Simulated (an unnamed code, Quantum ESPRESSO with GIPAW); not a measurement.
# Shieldings and field gradients in NaBH4, part 2 of 2

What would the 11B NMR spectrum of NaBH4 look like, and which site gives which line?

Quantum ESPRESSO with GIPAW; PBEsol.

So far. Step 3 (Shieldings): An axis of order three or more runs through Na and B, so two principal values coincide and the skew is ±1. In this run the largest span is that of Na (site symmetry -4), with principal values 550.3, 550.3 and 564.5 ppm.

## Step 4: Quadrupolar couplings

Level of this step: DFT, PBEsol, plane-wave PAW, default files, scalar-relativistic, field gradients (unnamed code).

11B, 2H and 23Na have a quadrupole moment, which couples to the field gradient and broadens the lines. The gradient is a property of the ground-state density and needs no response; it is taken from a second code that counts the whole PAW charge. C_Q = eQV_zz/h, with Q = 0.04059 barn for 11B, 0.00285783 barn for 2H, 0.104 barn for 23Na.

This step: DFT, PBEsol, plane-wave PAW, default files (PAW set soft_2), scalar-relativistic, field gradients (unnamed code), on the same atoms.

The input, input.yaml:

```yaml
crystal:
  lattice:
    - [4.27632389, 0.0, 0.0]
    - [0.0, 4.27632389, 0.0]
    - [0.0, 0.0, 5.79882743]
  atoms:
    - { symbol: Na, position: [0.0, 0.0, 0.0] }
    - { symbol: Na, position: [0.5, 0.5, 0.5] }
    - { symbol: B, position: [0.0, 0.0, 0.5] }
    - { symbol: B, position: [0.5, 0.5, 0.0] }
    - { symbol: H, position: [0.5050951728, 0.7356881956, 0.1214498952] }
    - { symbol: H, position: [0.7356881956, 0.4949048272, 0.8785501048] }
    - { symbol: H, position: [0.7643118044, 0.9949048272, 0.6214498952] }
    - { symbol: H, position: [0.2643118044, 0.5050951728, 0.8785501048] }
    - { symbol: H, position: [0.4949048272, 0.2643118044, 0.1214498952] }
    - { symbol: H, position: [0.2356881956, 0.0050951728, 0.6214498952] }
    - { symbol: H, position: [0.0050951728, 0.7643118044, 0.3785501048] }
    - { symbol: H, position: [0.9949048272, 0.2356881956, 0.3785501048] }
kpoints:
  mp_grid: { grid: [4, 4, 3] }
scf:
  occupations: { method: fixed }
hamiltonian:
  xc: pbesol
output:
  forces: false
  stress: false
  efg: { quadrupole_moments_barn: { Na: 0.104, B: 0.04059, H: 0.00285783 } }
```

Run with:

```console
$ dft run input.yaml --threads 4 --pin off --max-ram 8192MiB --backend cpu --events-out ev --progress --plain --runs-dir out
```

The program printed:

```text
[... set-up, SCF cycles and energies left out ...]
--- PAW observables at the nuclei: V_zz in 10²¹ V/m², potentials from the cell's mean, atoms counted from 1 ---
  atom   1  Na V_zz =    -0.329372   η = 0.0000   by run symmetry: allowed   C_q = -0.8283 MHz
  atom   2  Na V_zz =    -0.329372   η = 0.0000   by run symmetry: allowed   C_q = -0.8283 MHz
  atom   3  B  V_zz =    +0.023631   η = 0.0000   by run symmetry: allowed   C_q = +0.0232 MHz
  atom   4  B  V_zz =    +0.023631   η = 0.0000   by run symmetry: allowed   C_q = +0.0232 MHz
  atom   5  H  V_zz =    +1.722908   η = 0.0216   by run symmetry: allowed   C_q = +0.1191 MHz
  atom   6  H  V_zz =    +1.722908   η = 0.0216   by run symmetry: allowed   C_q = +0.1191 MHz
  atom   7  H  V_zz =    +1.722908   η = 0.0216   by run symmetry: allowed   C_q = +0.1191 MHz
  atom   8  H  V_zz =    +1.722908   η = 0.0216   by run symmetry: allowed   C_q = +0.1191 MHz
  atom   9  H  V_zz =    +1.722908   η = 0.0216   by run symmetry: allowed   C_q = +0.1191 MHz
  atom  10  H  V_zz =    +1.722908   η = 0.0216   by run symmetry: allowed   C_q = +0.1191 MHz
  atom  11  H  V_zz =    +1.722908   η = 0.0216   by run symmetry: allowed   C_q = +0.1191 MHz
  atom  12  H  V_zz =    +1.722908   η = 0.0216   by run symmetry: allowed   C_q = +0.1191 MHz
[the lines on potentials at the nuclei are left out]
```

Wall time 0.72 s (4 threads of Intel Xeon Platinum 8488C (Sapphire Rapids), shared host); peak memory 0.4 GiB; 2 s of CPU time.

gipaw.x (job efg) gives them too; on PAW files it lacks the augmentation charge of neighbouring atoms. V_zz in 10²¹ V/m²:

| site | unnamed code | gipaw.x | η_Q, first | η_Q, second |
| --- | --- | --- | --- | --- |
| Na | -0.329 | -0.354 | 0.00 | 0.00 |
| B | 0.024 | 0.083 | 0.00 | 0.00 |
| H | 1.723 | 1.333 | 0.02 | 0.10 |

Among gradients over 0.05 the ratio is farthest from one on B, by 252 %; the first column is used below.

Among nuclei of half-integer spin the second-order effect is largest for 23Na on Na (spin 3/2, C_Q -0.83 MHz): at 9.4 T it moves the centre of gravity of the MAS line by -1.5 ppm from δ_iso, and by a quarter of that at twice the field, by δ_Q = −(3/40)(C_Q/ν0)²(1 + η²/3)[I(I+1) − 3/4]/[I²(2I−1)²] × 10⁶ ppm with ν0 = 105.9 MHz.

## Step 5: NMR parameters by site

A shielding is counted from the bare nucleus and a shift from a reference compound, with the opposite sign. A fitted line does better than one reference, as its slope takes up part of the functional's error. For ¹H and ⁷Li, with little paramagnetic shielding, slope and scatter come mostly from geometry, vibration and the shape term.

Reference lines, from the same functional and files: 11B: δ = (95.3 − σ) / 1.024, zero at BF3.Et2O, fitted to 5 measured values, from BN, Ca(BH4)2, CaSi2B2O8 and LiBH4, with a scatter of 1.9 ppm r.m.s., with σ taken with the shape term of a sphere (6.2 ppm here); 1H: δ = (29.71 − σ) / 1.204, zero at TMS, fitted to 11 measured values, from Ca(BH4)2, Ca(OH)2, CsH2PO4, LiBH4, LiH, MgH2, NaH, NaOH and NH4H2PO4, with a scatter of 0.61 ppm r.m.s., with σ taken with the shape term of a sphere (6.2 ppm here). Kinds of site that fitted badly were split off after the misses were seen, so the scatter is that of the points kept.

Covalently bonded atoms count as neighbours within 1.18 times the sum of their radii. Otherwise a cation's neighbours lie within 1.2 times its shortest bond (1.3 for large cations, each anion's radius taken off where they differ), and an anion's are the cations that count it.

| site | atom no. | atoms in cell | surroundings | bonds (Å) | δ_iso (ppm) | C_Q (MHz) | η_Q |
| --- | --- | --- | --- | --- | --- | --- | --- |
| Na | 1 | 2 | NaH12 | 2.42 to 2.54 | - | -0.83 | 0.00 |
| B | 3 | 2 | BH4 | 1.230 | -45.6 | 0.02 | 0.00 |
| H | 5 | 8 | bound to B | 1.230 | -0.22 | 0.119 | 0.02 |

Simulated spectrum, 11B fast MAS, 9.4 T (128.4 MHz), central transition to second order, lines broadened by 0.5 ppm; rigid lattice, with dipolar and J couplings and satellite transitions left out: a single narrow line at -45.6 ppm.

Simulated spectrum, 1H MAS at 25 kHz, 11.7 T (498.2 MHz), lines broadened by 0.5 ppm; rigid lattice, with dipolar and J couplings left out: a single narrow line at -0.22 ppm.

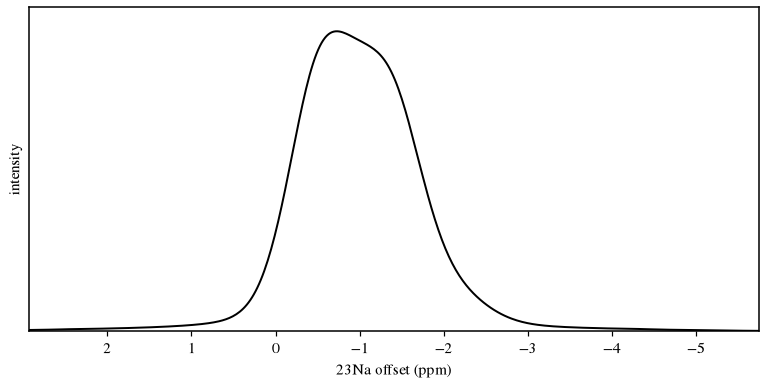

Simulated spectrum: 23Na fast MAS, 11.7 T (131.8 MHz), central transition to second order, lines broadened by 0.8 ppm; the axis counts ppm from the isotropic position of Na, as −Δσ; rigid lattice, with dipolar and J couplings and satellite transitions left out. Most prominent maxima (ppm: height): -0.74: 1.00.

## Step 6: Results

- 11B shift: -45.6 ppm
- 11B size of C_Q: 0.02 MHz
- 1H shift: -0.22 ppm
- 2H size of C_Q: 0.119 MHz
- 23Na shielding without shape term: 555.0 ppm
- 23Na size of C_Q: 0.83 MHz

11B has one site (BH4), with isotropic shift -45.6 ppm and C_Q 0.02 MHz. 1H has one site (bound to B), with isotropic shift -0.22 ppm. No sound run at another cutoff or mesh is at hand, so convergence rests on the f-sum rule and on experience with these files. Hydrogen's values are less sure: spans of ¹H carry errors of some ppm on PAW files, the bulk susceptibility matters on its narrow scale, and it is treated as a fixed classical nucleus at 0 K. Groups such as BH4 often reorient fast at room temperature, which averages anisotropies and couplings that this rigid-lattice calculation keeps whole. This build of gipaw.x prints that it is not audited and that its numbers are no references by themselves. It also reports spline_ps as false although the input sets it; why was not traced.

[Banner, clock, file and message-heading lines were taken out of the pw.x and gipaw.x logs.]

[Logs are printed without paths, hosts, clocks, repeated set-up lines and the standing remarks that a program may print on its own settings, such as how far it seeks lower states.]

[Hosts, paths, dates, database ids (printed as entryN), source tags and the programs' standing remarks are cut or masked in the printed files.]

[Where no reference line passes its bar on scatter, no shift is given, so a measured shift of this compound may stand uncompared.]

[This study's Quantum ESPRESSO runs used a patched development version (8.0dev).]
